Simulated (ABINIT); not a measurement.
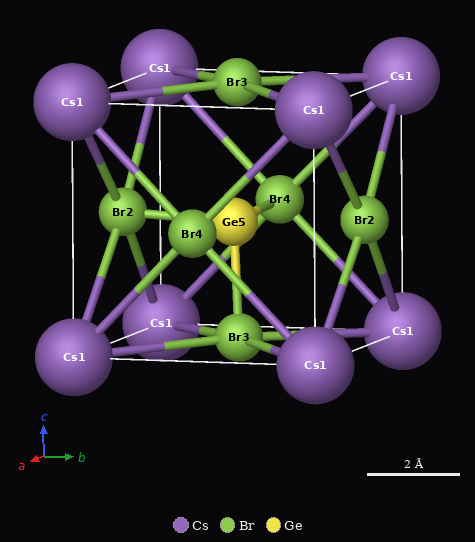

**Figure 1.** The input geometry (ball-and-stick view of the cell of the calculation, seen slightly off an axis; atoms are numbered from 1 in the order of the input).

## Run report: CsGeBr₃, oneshot calculation (part 1 of 2)

System: CsGeBr₃ (R3m, 5 atoms in the cell).
Method: Kohn-Sham DFT of a periodic cell, PBE, PseudoDojo NC SR PBE v0.4.1 standard, no spin polarisation (ABINIT 10.8.3).

The structure derives from a Materials Project entry.

The input:
```
ndtset 3

pp_dirpath "./"
pseudos "Cs.upf, Br.upf, Ge.upf"

acell 10.7114235314 10.7114235314 10.7114235314
rprim
     0.7002670972     0.4042993971     0.5883604254
    -0.7002670972     0.4042993971     0.5883604254
     0.0000000000    -0.8085987941     0.5883604254
ntypat 3
znucl 55 35 32
natom 5
typat 1 2 2 2 3
xred
   0.0013040400   0.0013040400   0.0013040400
   0.5054724600   0.0286681300   0.5054724600
   0.5054724600   0.5054724600   0.0286681300
   0.0286681300   0.5054724600   0.5054724600
   0.4770829100   0.4770829100   0.4770829100

ecut 1088.455450 eV

kptopt 1
ngkpt 3 3 3
nshiftk 1
shiftk 0.0 0.0 0.0
istwfk *1

ixc 11

occopt 1

nstep 80
diemac 6.0

iomode 3
prteig 0
prtebands 0

nband1 22
tolvrs1 1.0e-12
prtden1 1
prtwf1 0

iscf2 -2
getden2 1
nband2 34
nbdbuf2 4
tolwfr2 1.0e-12
nstep2 120
prtden2 0

optdriver3 4
getwfk3 2
nband3 30
ecutsigx3 40.0
ecutwfn3 40.0
symsigma3 1
gwcalctyp3 5
ixc_sigma3 40
getden3 1
fftgw3 01
gw_qprange3 0
```

Machine: 1 thread of Intel Xeon @ 2.50GHz (Skylake/Cascade Lake), 12 GiB of memory available, shared host.

Launched with:
```bash
abinit run.abi > log 2>&1
```

The program's output:
```
.Version 10.8.3 of ABINIT
 DATASET    1 : space group R3 m (#160); Bravais hR (rhombohedral)
================================================================================
 Values of the parameters that define the memory need for DATASET  1.
     intxc =       0    ionmov =       0      iscf =       7    lmnmax =       8
     lnmax =       8     mgfft =      64  mpssoang =       4    mqgrid =    3049
     natom =       5  nloc_mem =       1    nspden =       1   nspinor =       1
    nsppol =       1      nsym =       6    n1xccc =    2501    ntypat =       3
    occopt =       1   xclevel =       2
       mpw =       14879          nfft =      262144          nkpt =           6
================================================================================
================================================================================

 DATASET    2 : space group R3 m (#160); Bravais hR (rhombohedral)
================================================================================
 Values of the parameters that define the memory need for DATASET  2.
     intxc =       0    ionmov =       0      iscf =      -2    lmnmax =       8
     lnmax =       8     mgfft =      64  mpssoang =       4    mqgrid =    3049
     natom =       5  nloc_mem =       1    nspden =       1   nspinor =       1
    nsppol =       1      nsym =       6    n1xccc =    2501    ntypat =       3
    occopt =       1   xclevel =       2
       mpw =       14879          nfft =      262144          nkpt =           6
================================================================================
================================================================================

 DATASET    3 : space group R3 m (#160); Bravais hR (rhombohedral)
================================================================================
 Values of the parameters that define the memory need for DATASET  3.
     intxc =       0    ionmov =       0      iscf =       7    lmnmax =       8
     lnmax =       8     mgfft =      64  mpssoang =       4    mqgrid =    3049
     natom =       5  nloc_mem =       1    nspden =       1   nspinor =       1
    nsppol =       1      nsym =       6    n1xccc =    2501    ntypat =       3
    occopt =       1   xclevel =       0
       mpw =       14879          nfft =      262144          nkpt =           6
================================================================================
================================================================================

--------------------------------------------------------------------------------
------------- Echo of variables that govern the present computation ------------
--------------------------------------------------------------------------------
 -outvars: echo values of preprocessed input variables --------
            acell      1.0711423531E+01  1.0711423531E+01  1.0711423531E+01 Bohr
              amu      1.32905430E+02  7.99040000E+01  7.26100000E+01
           diemac      6.00000000E+00
             ecut1     4.00000000E+01 Hartree
             ecut2     4.00000000E+01 Hartree
             ecut3     4.00000000E+01 Hartree
         ecutsigx1     0.00000000E+00 Hartree
         ecutsigx2     0.00000000E+00 Hartree
         ecutsigx3     4.00000000E+01 Hartree
          ecutwfn1     0.00000000E+00 Hartree
          ecutwfn2     0.00000000E+00 Hartree
          ecutwfn3     4.00000000E+01 Hartree
            fftgw1         21
            fftgw2         21
            fftgw3          1
           getden1          0
           getden2          1
           getden3          1
           getwfk1          0
           getwfk2          0
           getwfk3          2
        gwcalctyp1          0
        gwcalctyp2          0
        gwcalctyp3          5
             iscf1          7
             iscf2         -2
             iscf3          7
              ixc          11
        ixc_sigma1          1
        ixc_sigma2          1
        ixc_sigma3         40
           jdtset        1    2    3
         kptrlatt        3    0    0      0    3    0      0    0    3
          kptrlen      3.21342706E+01
            natom           5
            nband1         22
            nband2         34
            nband3         30
          nbandhf          22
           nbdbuf1          0
           nbdbuf2          4
           nbdbuf3          0
           ndtset           3
            ngfft          64      64      64
             nkpt           6
           nkpthf          27
          npwsigx1          0
          npwsigx2          0
          npwsigx3      14879
            nstep1         80
            nstep2        120
            nstep3         80
             nsym           6
           ntypat           3
        optdriver1          0
        optdriver2          0
        optdriver3          4
           prtden1          1
           prtden2          0
           prtden3          1
        prtebands           0
           prteig           0
            prtwf1          0
            prtwf2          1
            prtwf3          1
            rprim      7.0026709720E-01  4.0429939710E-01  5.8836042540E-01
                      -7.0026709720E-01  4.0429939710E-01  5.8836042540E-01
                       0.0000000000E+00 -8.0859879410E-01  5.8836042540E-01
          spgroup         160
           tolvrs1     1.00000000E-12
           tolvrs2     0.00000000E+00
           tolvrs3     0.00000000E+00
           tolwfr1     0.00000000E+00
           tolwfr2     1.00000000E-12
           tolwfr3     0.00000000E+00
            typat      1  2  2  2  3
          usefock1          0
          usefock2          0
          usefock3          1
           xangst      2.3499264038E-19  7.3916065758E-13  1.3046798215E-02
                       1.8925712399E+00 -1.0926765146E+00  3.4670771051E+00
                       8.0904142116E-17  2.1853530298E+00  3.4670771051E+00
                      -1.8925712399E+00 -1.0926765146E+00  3.4670771051E+00
                       3.0630755459E-16  2.7042172370E-10  4.7731698862E+00
            xcart      4.4407173193E-19  1.3968112059E-12  2.4654875446E-02
                       3.5764413172E+00 -2.0648593568E+00  6.5518261861E+00
                       1.5288667105E-16  4.1297187147E+00  6.5518261861E+00
                      -3.5764413172E+00 -2.0648593568E+00  6.5518261861E+00
                       5.7883738848E-16  5.1102299629E-10  9.0199838373E+00
             xred      1.3040400000E-03  1.3040400000E-03  1.3040400000E-03
                       5.0547246000E-01  2.8668130000E-02  5.0547246000E-01
                       5.0547246000E-01  5.0547246000E-01  2.8668130000E-02
                       2.8668130000E-02  5.0547246000E-01  5.0547246000E-01
                       4.7708291000E-01  4.7708291000E-01  4.7708291000E-01
            znucl       55.00000   35.00000   32.00000

================================================================================

 chkinp: Checking input parameters for consistency, jdtset=   1.

 chkinp: Checking input parameters for consistency, jdtset=   2.

 chkinp: Checking input parameters for consistency, jdtset=   3.

================================================================================
== DATASET  1 ==================================================================

--- !DatasetInfo
iteration_state: {dtset: 1, }
dimensions: {natom: 5, nkpt: 6, mband: 22, nsppol: 1, nspinor: 1, nspden: 1, mpw: 14879, }
cutoff_energies: {ecut:  40.0, pawecutdg:  -1.0, }
electrons: {nelect:   4.40000000E+01, charge:   0.00000000E+00, occopt:   1.00000000E+00, tsmear:   1.00000000E-02, }
meta: {optdriver: 0, ionmov: 0, optcell: 0, iscf: 7, paral_kgb: 0, }
...

 Exchange-correlation functional for the present dataset will be:
  GGA: Perdew-Burke-Ernzerhof functional - ixc=11
  J.P.Perdew, K.Burke, M.Ernzerhof, PRL 77, 3865 (1996)

 Real(R)+Recip(G) space primitive vectors, cartesian coordinates (Bohr,Bohr^-1):
 R(1)=  7.5008575  4.3306221  6.3021777  G(1)=  0.0666590  0.0384856  0.0528918
 R(2)= -7.5008575  4.3306221  6.3021777  G(2)= -0.0666590  0.0384856  0.0528918
 R(3)=  0.0000000 -8.6612442  6.3021777  G(3)=  0.0000000 -0.0769712  0.0528918
 Unit cell volume ucvol=  1.2282962E+03 bohr^3
 Angles (23,13,12)=  8.88968743E+01  8.88968743E+01  8.88968743E+01 degrees

 getcut: wavevector=  0.0000  0.0000  0.0000  ngfft=  64  64  64
         ecut(hartree)=     40.000   => boxcut(ratio)=   2.09894

--- Pseudopotential description ------------------------------------------------
- pspini: atom type   1  psp file is ./Cs.upf
  55.00000   9.00000  171031                  znucl, zion, pspdat
12 -101130 3 -1 2414                          pspcod,pspxc,lmax,lloc,mmax
     nproj     2     2     2     2

- pspini: atom type   2  psp file is ./Br.upf
  35.00000   7.00000  171031                  znucl, zion, pspdat
12 -101130 2 -1 1098                          pspcod,pspxc,lmax,lloc,mmax
     nproj     2     2     2     0

- pspini: atom type   3  psp file is ./Ge.upf
  32.00000  14.00000  171031                  znucl, zion, pspdat
12 -101130 2 -1 1560                          pspcod,pspxc,lmax,lloc,mmax
     nproj     2     2     2     0

   3.90164698E+03                                ecore*ucvol(ha*bohr**3)
--------------------------------------------------------------------------------

================================================================================

--- !BeginCycle
iteration_state: {dtset: 1, }
solver: {iscf: 7, nstep: 80, nline: 4, wfoptalg: 0, }
tolerances: {tolvrs: 1.00E-12, }
...

     iter   Etot(hartree)      deltaE(h)  residm     vres2
 ETOT  1  -148.63217145723    -1.486E+02 5.468E-01 3.130E+04
 ETOT  2  -151.37343963134    -2.741E+00 1.220E-01 8.617E+04
 ETOT  3  -157.89401228170    -6.521E+00 3.806E-02 1.608E+04
 ETOT  4  -159.88377481354    -1.990E+00 2.102E-01 1.586E+03
 ETOT  5  -159.89577195411    -1.200E-02 2.427E-02 2.088E+03
 ETOT  6  -159.89890764057    -3.136E-03 5.766E-05 2.030E+03
 ETOT  7  -159.92975862881    -3.085E-02 1.176E-04 2.171E+03
 ETOT  8  -159.99485244860    -6.509E-02 6.121E-05 1.618E+03
 ETOT  9  -160.00941026739    -1.456E-02 8.555E-06 1.396E+03
 ETOT 10  -160.08806970734    -7.866E-02 4.135E-04 3.248E+02
 ETOT 11  -160.10790772042    -1.984E-02 2.309E-04 2.688E+01
 ETOT 12  -160.10977557262    -1.868E-03 4.622E-05 1.292E-01
 ETOT 13  -160.10978705791    -1.149E-05 8.322E-07 5.062E-03
 ETOT 14  -160.10978743267    -3.748E-07 1.910E-08 4.943E-04
 ETOT 15  -160.10978748043    -4.776E-08 4.165E-09 3.196E-05
 ETOT 16  -160.10978748672    -6.288E-09 6.490E-10 1.039E-06
 ETOT 17  -160.10978748753    -8.090E-10 9.597E-11 2.174E-07
 ETOT 18  -160.10978748770    -1.701E-10 1.848E-11 5.013E-08
 ETOT 19  -160.10978748772    -2.146E-11 3.286E-12 3.976E-09
 ETOT 20  -160.10978748773    -9.521E-12 6.127E-13 2.200E-09
 ETOT 21  -160.10978748773    -3.411E-12 1.193E-13 6.245E-11
 ETOT 22  -160.10978748774    -9.663E-13 2.219E-14 1.931E-10
 ETOT 23  -160.10978748773     5.258E-12 3.466E-15 1.816E-11
 ETOT 24  -160.10978748774    -6.395E-12 7.810E-16 1.532E-11
 ETOT 25  -160.10978748773     3.666E-12 9.229E-17 8.477E-13

 At SCF step   25       vres2   =  8.48E-13 < tolvrs=  1.00E-12 =>converged.

 Cartesian components of stress tensor (hartree/bohr^3)
  sigma(1 1)= -2.13291877E-05  sigma(3 2)= -1.45304958E-13
  sigma(2 2)= -2.13291877E-05  sigma(3 1)=  0.00000000E+00
  sigma(3 3)= -1.72084326E-05  sigma(2 1)=  0.00000000E+00

--- !ResultsGS
iteration_state: {dtset: 1, }
comment   : Summary of ground state results
lattice_vectors:
- [  7.5008575,   4.3306221,   6.3021777, ]
- [ -7.5008575,   4.3306221,   6.3021777, ]
- [  0.0000000,  -8.6612442,   6.3021777, ]
lattice_lengths: [  10.71142,   10.71142,   10.71142, ]
lattice_angles: [ 88.897,  88.897,  88.897, ] # degrees, (23, 13, 12)
lattice_volume:   1.2282962E+03
convergence: {deltae:  3.666E-12, res2:  8.477E-13, residm:  9.229E-17, diffor: null, }
etotal    :  -1.60109787E+02
entropy   :   0.00000000E+00
fermie    :   3.80774631E-02
cartesian_stress_tensor: # hartree/bohr^3
- [ -2.13291877E-05,   0.00000000E+00,   0.00000000E+00, ]
- [  0.00000000E+00,  -2.13291877E-05,  -1.45304958E-13, ]
- [  0.00000000E+00,  -1.45304958E-13,  -1.72084326E-05, ]
pressure_GPa:   5.8711E-01
xred      :
- [  1.3040E-03,   1.3040E-03,   1.3040E-03, Cs]
- [  5.0547E-01,   2.8668E-02,   5.0547E-01, Br]
- [  5.0547E-01,   5.0547E-01,   2.8668E-02, Br]
- [  2.8668E-02,   5.0547E-01,   5.0547E-01, Br]
- [  4.7708E-01,   4.7708E-01,   4.7708E-01, Ge]
cartesian_forces: # hartree/bohr
- [ -2.09442896E-20,   1.47931056E-20,  -1.00321730E-04, ]
- [  3.45311760E-03,  -1.99365837E-03,  -2.38395220E-03, ]
- [  4.82082642E-20,   3.98731675E-03,  -2.38395220E-03, ]
- [ -3.45311760E-03,  -1.99365837E-03,  -2.38395220E-03, ]
- [  8.44133291E-20,  -6.81338329E-20,   7.25217832E-03, ]
force_length_stats: {min:   1.00321730E-04, max:   7.25217832E-03, mean:   4.25788090E-03, }
...

 Integrated electronic density in atomic spheres:
 ------------------------------------------------
 Atom  Sphere_radius  Integrated_density
    1        2.00000          4.44966444
    2        2.00000          4.21410584
    3        2.00000          4.21410584
    4        2.00000          4.21410584
    5        2.00000         11.41243148
================================================================================

 ----iterations are completed or convergence reached----
```
